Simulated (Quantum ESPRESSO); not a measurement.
# Collinear magnetic orders of Cr2CuO4 with Quantum ESPRESSO

Aim: find out which collinear order of Cr2CuO4 costs least.

Calculated with Quantum ESPRESSO 7.5; PBE with U = 3.5 eV on Cr d and U = 6 eV on Cu d (ortho-atomic projectors); plane waves with GBRV 1.5 PBE potentials, no spin-orbit coupling.

## 1. The starting structure

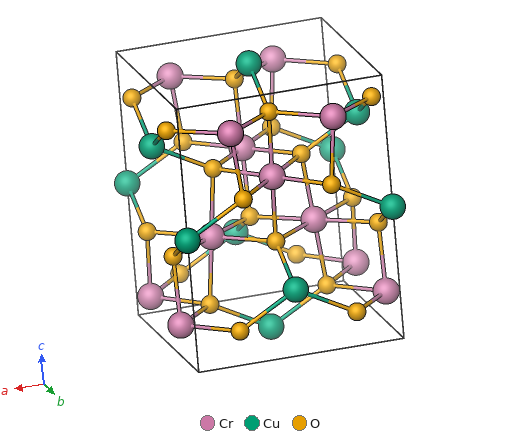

Start, viewed from a free direction; chromium pink, copper teal, oxygen orange. This picture shows the conventional cell, with its axes. Some periodic images of atoms are drawn too.

The cell comes from the Crystallography Open Database.

## 2. Run 1, typed as ferro ++++++

The signs are those of the starting moments on the seeded atoms, the atoms that are given a moment.

pw.in

```
&CONTROL
  calculation = 'scf'
  prefix = 'pwscf'
  outdir = './tmp'
  pseudo_dir = './pseudo'
  disk_io = 'nowf'
/
&SYSTEM
  ibrav = 0
  celldm(1) = 8
  nat = 14
  ntyp = 3
  ecutwfc = 40
  ecutrho = 280
  nbnd = 97
  occupations = 'smearing'
  smearing = 'fd'
  degauss = 0.00734986
  nspin = 2
  starting_magnetization(1) = 0.2143
  starting_magnetization(2) = 0.0526
  starting_magnetization(3) = 0
/
&ELECTRONS
  conv_thr = 2.8d-08
  electron_maxstep = 150
  mixing_beta = 0.3
/
ATOMIC_SPECIES
Cr     51.9961 cr_pbe_v1.5.uspp.F.UPF
Cu     63.5460 cu_pbe_v1.2.uspp.F.UPF
O      15.9990 o_pbe_v1.2.uspp.F.UPF
CELL_PARAMETERS alat
  -0.7120369929707    0.7120369929707    0.9189147604641
   0.7120369929707   -0.7120369929707    0.9189147604641
   0.7120369929707    0.7120369929707   -0.9189147604641
ATOMIC_POSITIONS crystal
Cr      0.8750000000    0.1250000000    0.7500000000
Cr      0.8750000000    0.6250000000    0.7500000000
Cr      0.3750000000    0.1250000000    0.2500000000
Cr      0.8750000000    0.1250000000    0.2500000000
Cu      0.5000000000    0.5000000000    0.0000000000
Cu      0.2500000000    0.7500000000    0.5000000000
O       0.6636700000    0.3787400000    0.2849300000
O       0.1287400000    0.3438100000    0.2150700000
O       0.0938100000    0.3787400000    0.7150700000
O       0.1287400000    0.9136700000    0.7849300000
O       0.0863300000    0.8712600000    0.2150700000
O       0.6212600000    0.3363300000    0.7150700000
O       0.6561900000    0.8712600000    0.7849300000
O       0.6212600000    0.9061900000    0.2849300000
K_POINTS automatic
6 6 6 0 0 0
HUBBARD {ortho-atomic}
U Cr-3d 3.5000
U Cu-3d 6.0000
```

The run is started by

```bash
$ OMP_NUM_THREADS=1 mpirun -n 8 pw.x -nk 8 -in pw.in > pw.out
```

The log of the run:

```text
Program PWSCF v.7.5 starts

     Message from routine setup:
     using ibrav=0 with symmetry is DISCOURAGED, use correct ibrav instead

     K-points division:     npool     =       8
     Subspace diagonalization in iterative solution of the eigenvalue problem:

     G-vector sticks info
     --------------------
     sticks:   dense  smooth     PW     G-vecs:    dense   smooth      PW
     Sum        2645    1501    487                75511    32577    6061

     Using Slab Decomposition

     bravais-lattice index     =            0
     lattice parameter (alat)  =       8.0000  a.u.
     unit-cell volume          =     954.1360 (a.u.)^3
     number of atoms/cell      =           14
     number of atomic types    =            3
     number of electrons       =       142.00
     number of Kohn-Sham states=           97
     kinetic-energy cutoff     =      40.0000  Ry
     charge density cutoff     =     280.0000  Ry
     scf convergence threshold =      2.8E-08
     mixing beta               =       0.3000
     number of iterations used =            8  plain     mixing
     Exchange-correlation= SLA  PW   PBE  PBE
                           (   1   4   3   4   0   0   0)
     Hubbard projectors: ortho-atomic
     Hubbard parameters of DFT+U (Dudarev formulation) in eV:
     U(Cr-3d) =  3.5000
     U(Cu-3d) =  6.0000

     Internal variables: lda_plus_u =T, lda_plus_u_kind = 0

     Internal variables: orbital_resolved =F, hub_pot_fix =F, apply_U = F

     celldm(1)=   8.000000  celldm(2)=   0.000000  celldm(3)=   0.000000
     celldm(4)=   0.000000  celldm(5)=   0.000000  celldm(6)=   0.000000

     crystal axes: (cart. coord. in units of alat)
               a(1) = (  -0.712037   0.712037   0.918915 )
               a(2) = (   0.712037  -0.712037   0.918915 )
               a(3) = (   0.712037   0.712037  -0.918915 )

     reciprocal axes: (cart. coord. in units 2 pi/alat)
               b(1) = (  0.000000  0.702211  0.544120 )
               b(2) = (  0.702211  0.000000  0.544120 )
               b(3) = (  0.702211  0.702211  0.000000 )

     PseudoPot. # 1 for Cr read from file:
     cr_pbe_v1.5.uspp.F.UPF
     Pseudo is Ultrasoft + core correction, Zval = 14.0
     Generated by new atomic code, or converted to UPF format
     Using radial grid of  857 points,  6 beta functions with:
                l(1) =   0
                l(2) =   0
                l(3) =   1
                l(4) =   1
                l(5) =   2
                l(6) =   2
     Q(r) pseudized with  8 coefficients,  rinner =    0.950   0.950   0.950
                                                       0.950   0.950

     PseudoPot. # 2 for Cu read from file:
     cu_pbe_v1.2.uspp.F.UPF
     Pseudo is Ultrasoft + core correction, Zval = 19.0
     Generated by new atomic code, or converted to UPF format
     Using radial grid of  867 points,  6 beta functions with:
                l(1) =   0
                l(2) =   0
                l(3) =   1
                l(4) =   1
                l(5) =   2
                l(6) =   2
     Q(r) pseudized with  8 coefficients,  rinner =    1.150   1.150   1.150
                                                       1.150   1.150

     PseudoPot. # 3 for O  read from file:
     o_pbe_v1.2.uspp.F.UPF
     Pseudo is Ultrasoft + core correction, Zval =  6.0
     Generated by new atomic code, or converted to UPF format
     Using radial grid of  737 points,  5 beta functions with:
                l(1) =   0
                l(2) =   0
                l(3) =   1
                l(4) =   1
                l(5) =   2
     Q(r) pseudized with  8 coefficients,  rinner =    0.900   0.900   0.900
                                                       0.900   0.900

     atomic species   valence    mass     pseudopotential
     Cr               14.00    51.99610     Cr( 1.00)
     Cu               19.00    63.54600     Cu( 1.00)
     O                 6.00    15.99900     O ( 1.00)

     Starting magnetic structure
     atomic species   magnetization
     Cr              0.214
     Cu              0.053
     O               0.000

     16 Sym. Ops., with inversion, found ( 8 have fractional translation)

   Cartesian axes

     site n.     atom                  positions (alat units)
         1        Cr     tau(   1) = (  -0.0000000   1.0680555   0.2297287  )
         2        Cr     tau(   2) = (   0.3560185   0.7120370   0.6891861  )
         3        Cr     tau(   3) = (   0.0000000   0.3560185   0.2297287  )
         4        Cr     tau(   4) = (  -0.3560185   0.7120370   0.6891861  )
         5        Cu     tau(   5) = (   0.0000000   0.0000000   0.9189148  )
         6        Cu     tau(   6) = (   0.7120370  -0.0000000   0.4594574  )
         7        O      tau(   7) = (   0.0000000   0.4057614   0.6960596  )
         8        O      tau(   8) = (   0.3062756  -0.0000000   0.2366022  )
         9        O      tau(   9) = (   0.7120370   0.3062756  -0.2228552  )
        10        O      tau(  10) = (   1.1177984  -0.0000000   0.2366022  )
        11        O      tau(  11) = (   0.7120370  -0.4057614   0.6823126  )
        12        O      tau(  12) = (   0.3062756   0.7120370   0.2228552  )
        13        O      tau(  13) = (   0.7120370   0.4057614   0.6823126  )
        14        O      tau(  14) = (   0.4057614   0.0000000   1.1417700  )

     number of k points=    30  Fermi-Dirac smearing, width (Ry)=  0.0073
                       cart. coord. in units 2pi/alat
        k(    1) = (   0.0000000   0.0000000   0.0000000), wk =   0.0046296
        k(    2) = (   0.1170351   0.1170351   0.0000000), wk =   0.0185185
        k(    3) = (   0.2340702   0.2340702   0.0000000), wk =   0.0185185
        k(    4) = (  -0.3511054  -0.3511054   0.0000000), wk =   0.0092593
        k(    5) = (   0.1170351   0.0000000   0.0906867), wk =   0.0370370
        [... 25 further k-points ...]

     Dense  grid:    75511 G-vectors     FFT dimensions: (  60,  60,  60)

     Smooth grid:    32577 G-vectors     FFT dimensions: (  48,  48,  48)

     Check: negative core charge=   -0.000007
     Generating pointlists ...
     new r_m :   0.1935 (alat units)  1.5476 (a.u.) for type    1
     new r_m :   0.1910 (alat units)  1.5277 (a.u.) for type    2
     new r_m :   0.1910 (alat units)  1.5277 (a.u.) for type    3

     Initial potential from superposition of free atoms

     starting charge     135.9999, renormalised to     142.0000

     STARTING HUBBARD OCCUPATIONS:

     =================== HUBBARD OCCUPATIONS ===================
[...]
Tr[ns(  5)] (up, down, total) =   5.00000  3.00000  8.00000
     Atomic magnetic moment for atom   5 =   2.00000
     [... lines left out ...]
     ------------------------ ATOM    6 ------------------------
     Tr[ns(  6)] (up, down, total) =   5.00000  3.00000  8.00000
     Atomic magnetic moment for atom   6 =   2.00000
     [... lines left out ...]
     Number of occupied Hubbard levels =   29.6000

     Atomic wfc used for Hubbard projectors are orthogonalized

     Starting wfcs are   98 randomized atomic wfcs

     Self-consistent Calculation

     iteration #  1     ecut=    40.00 Ry     beta= 0.30
     Davidson diagonalization with overlap
     ethr =  1.00E-02,  avg # of iterations =  5.5

     =================== HUBBARD OCCUPATIONS ===================
     ------------------------ ATOM    1 ------------------------
     Tr[ns(  1)] (up, down, total) =   3.47566  0.38324  3.85890
     Atomic magnetic moment for atom   1 =   3.09242
     [... lines left out ...]
     ------------------------ ATOM    2 ------------------------
     Tr[ns(  2)] (up, down, total) =   3.47566  0.38324  3.85890
     Atomic magnetic moment for atom   2 =   3.09242
     [... lines left out ...]
     ------------------------ ATOM    3 ------------------------
     Tr[ns(  3)] (up, down, total) =   3.47566  0.38324  3.85890
     Atomic magnetic moment for atom   3 =   3.09242
     [... lines left out ...]
     ------------------------ ATOM    4 ------------------------
     Tr[ns(  4)] (up, down, total) =   3.47566  0.38324  3.85890
     Atomic magnetic moment for atom   4 =   3.09242
     [... lines left out ...]
     ------------------------ ATOM    5 ------------------------
     Tr[ns(  5)] (up, down, total) =   4.71351  3.13215  7.84566
     Atomic magnetic moment for atom   5 =   1.58137
     [... lines left out ...]
     ------------------------ ATOM    6 ------------------------
     Tr[ns(  6)] (up, down, total) =   4.71351  3.13215  7.84566
     Atomic magnetic moment for atom   6 =   1.58137
     [... lines left out ...]
     Number of occupied Hubbard levels =   31.1269

     negative rho (up, down):  0.000E+00 4.784E-03

     total energy              =   -1764.12446207 Ry
     estimated scf accuracy    <      10.75310638 Ry

     total magnetization       =    15.55 Bohr mag/cell
     absolute magnetization    =    15.98 Bohr mag/cell

     iteration #  2     ecut=    40.00 Ry     beta= 0.30
     Davidson diagonalization with overlap
     ethr =  7.57E-03,  avg # of iterations =  3.0

     negative rho (up, down):  0.000E+00 7.862E-03

     total energy              =   -1766.98120950 Ry
     estimated scf accuracy    <       6.05754751 Ry

     total magnetization       =    10.00 Bohr mag/cell
     absolute magnetization    =    11.43 Bohr mag/cell

     iteration #  3     ecut=    40.00 Ry     beta= 0.30
     Davidson diagonalization with overlap
     ethr =  4.27E-03,  avg # of iterations =  1.6

     negative rho (up, down):  0.000E+00 1.052E-02

     total energy              =   -1767.43101389 Ry
     estimated scf accuracy    <       0.51460154 Ry

     total magnetization       =    13.57 Bohr mag/cell
     absolute magnetization    =    14.05 Bohr mag/cell

     [... further iterations left out ...]

     iteration # 12     ecut=    40.00 Ry     beta= 0.30
     Davidson diagonalization with overlap
     ethr =  5.13E-09,  avg # of iterations =  2.1

     negative rho (up, down):  0.000E+00 2.154E-02

     total energy              =   -1767.62315280 Ry
     estimated scf accuracy    <       0.00000178 Ry

     total magnetization       =    13.99 Bohr mag/cell
     absolute magnetization    =    14.32 Bohr mag/cell

     iteration # 13     ecut=    40.00 Ry     beta= 0.30
     Davidson diagonalization with overlap
     ethr =  1.25E-09,  avg # of iterations =  2.3

     negative rho (up, down):  0.000E+00 2.154E-02

     total energy              =   -1767.62315375 Ry
     estimated scf accuracy    <       0.00000016 Ry

     total magnetization       =    13.99 Bohr mag/cell
     absolute magnetization    =    14.32 Bohr mag/cell

     iteration # 14     ecut=    40.00 Ry     beta= 0.30
     Davidson diagonalization with overlap
     ethr =  1.15E-10,  avg # of iterations =  3.1

     negative rho (up, down):  0.000E+00 2.154E-02

     total energy              =   -1767.62315406 Ry
     estimated scf accuracy    <       0.00000008 Ry

     total magnetization       =    13.99 Bohr mag/cell
     absolute magnetization    =    14.32 Bohr mag/cell

     iteration # 15     ecut=    40.00 Ry     beta= 0.30
     Davidson diagonalization with overlap
     ethr =  5.63E-11,  avg # of iterations =  2.0

     negative rho (up, down):  0.000E+00 2.154E-02

     Magnetic moment per site  (integrated on atomic sphere of radius R)
     atom   1 (R=0.193)  charge= 10.9137  magn=  2.4995
     atom   2 (R=0.193)  charge= 10.9137  magn=  2.4995
     atom   3 (R=0.193)  charge= 10.9137  magn=  2.4995
     atom   4 (R=0.193)  charge= 10.9137  magn=  2.4995
     atom   5 (R=0.191)  charge= 16.3939  magn=  0.7869
     atom   6 (R=0.191)  charge= 16.3939  magn=  0.7869
     atom   7 (R=0.191)  charge=  5.4672  magn=  0.0196
     atom   8 (R=0.191)  charge=  5.4672  magn=  0.0196
     atom   9 (R=0.191)  charge=  5.4672  magn=  0.0196
     atom  10 (R=0.191)  charge=  5.4672  magn=  0.0196
     atom  11 (R=0.191)  charge=  5.4672  magn=  0.0196
     atom  12 (R=0.191)  charge=  5.4672  magn=  0.0196
     atom  13 (R=0.191)  charge=  5.4672  magn=  0.0196
     atom  14 (R=0.191)  charge=  5.4672  magn=  0.0196

     End of self-consistent calculation

     =================== HUBBARD OCCUPATIONS ===================
     ------------------------ ATOM    1 ------------------------
     Tr[ns(  1)] (up, down, total) =   3.58957  0.55918  4.14875
     Atomic magnetic moment for atom   1 =   3.03040
     [... lines left out ...]
     ------------------------ ATOM    2 ------------------------
     Tr[ns(  2)] (up, down, total) =   3.58957  0.55918  4.14875
     Atomic magnetic moment for atom   2 =   3.03040
     [... lines left out ...]
     ------------------------ ATOM    3 ------------------------
     Tr[ns(  3)] (up, down, total) =   3.58957  0.55918  4.14875
     Atomic magnetic moment for atom   3 =   3.03040
     [... lines left out ...]
     ------------------------ ATOM    4 ------------------------
     Tr[ns(  4)] (up, down, total) =   3.58957  0.55918  4.14875
     Atomic magnetic moment for atom   4 =   3.03040
     [... lines left out ...]
     ------------------------ ATOM    5 ------------------------
     Tr[ns(  5)] (up, down, total) =   4.94834  4.15504  9.10338
     Atomic magnetic moment for atom   5 =   0.79330
     [... lines left out ...]
     ------------------------ ATOM    6 ------------------------
     Tr[ns(  6)] (up, down, total) =   4.94834  4.15504  9.10338
     Atomic magnetic moment for atom   6 =   0.79330
     [... lines left out ...]
     Number of occupied Hubbard levels =   34.8017

     [... lines left out ...]
     the Fermi energy is    11.4261 ev

!    total energy              =   -1767.62315430 Ry
     estimated scf accuracy    <          6.4E-09 Ry
     smearing contrib. (-TS)   =      -0.00045294 Ry
     internal energy E=F+TS    =   -1767.62270135 Ry

     The total energy is F=E-TS. E is the sum of the following terms:
     one-electron contribution =   -1022.57980309 Ry
     hartree contribution      =     586.18636748 Ry
     xc contribution           =    -226.71954975 Ry
     ewald contribution        =   -1105.09947664 Ry
     Hubbard energy            =       0.58976065 Ry

     total magnetization       =    13.99 Bohr mag/cell
     absolute magnetization    =    14.32 Bohr mag/cell

     convergence has been achieved in  15 iterations

=------------------------------------------------------------------------------=
   JOB DONE.
=------------------------------------------------------------------------------=
```

The job ended after 4.1 min (8 MPI ranks of Arm Neoverse N1, shared host; peak memory 1.7 GiB; 33 min of CPU time).

Spin moment in the atom's sphere by atom:

```
atom  spin moment in the atom's sphere (μB)
 Cr1                                   2.50
 Cr2                                   2.50
 Cr3                                   2.50
 Cr4                                   2.50
 Cu5                                   0.79
 Cu6                                   0.79
  O7                                   0.02
  O8                                   0.02
  O9                                   0.02
 O10                                   0.02
 O11                                   0.02
 O12                                   0.02
 O13                                   0.02
 O14                                   0.02
```

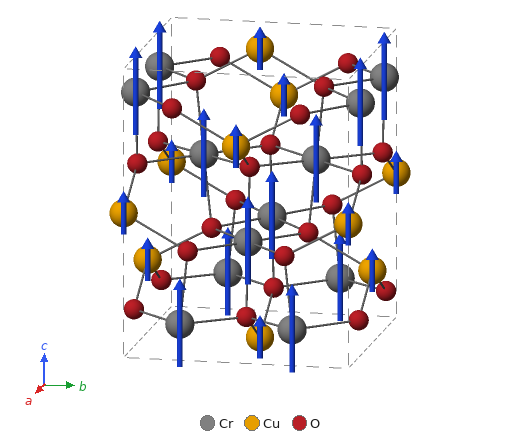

Spin moment in the atom's sphere as arrows, the longest 2.50 μB. Up and down stand for the sign. Arrows give size and sign along the axis of quantisation, drawn up and down the page. Each arrow also spans its atom, so small moments look longer than they are. Some periodic images of atoms are drawn too.

Numbers from this step:

- smearing term TS: 0.006163 eV
- magnetization: 13.99 μB
- absolute magnetization: 14.32 μB
- final state: ferromagnetic

(Part 1 of 3 ends here.)

[Logs and program files are shortened in this print: banners, set-up blocks, solver, clock and traceback lines can be left out without a mark of their own.]

[Logs are printed without paths, hosts, clocks, repeated set-up lines and the standing remarks that a program may print on its own settings, such as how far it seeks lower states.]

[Hosts, paths, dates, database ids (printed as entryN), source tags and the programs' standing remarks are cut or masked in the printed files.]

[Where a cell is said to come from a database of computed structures, the database is the Materials Project.]
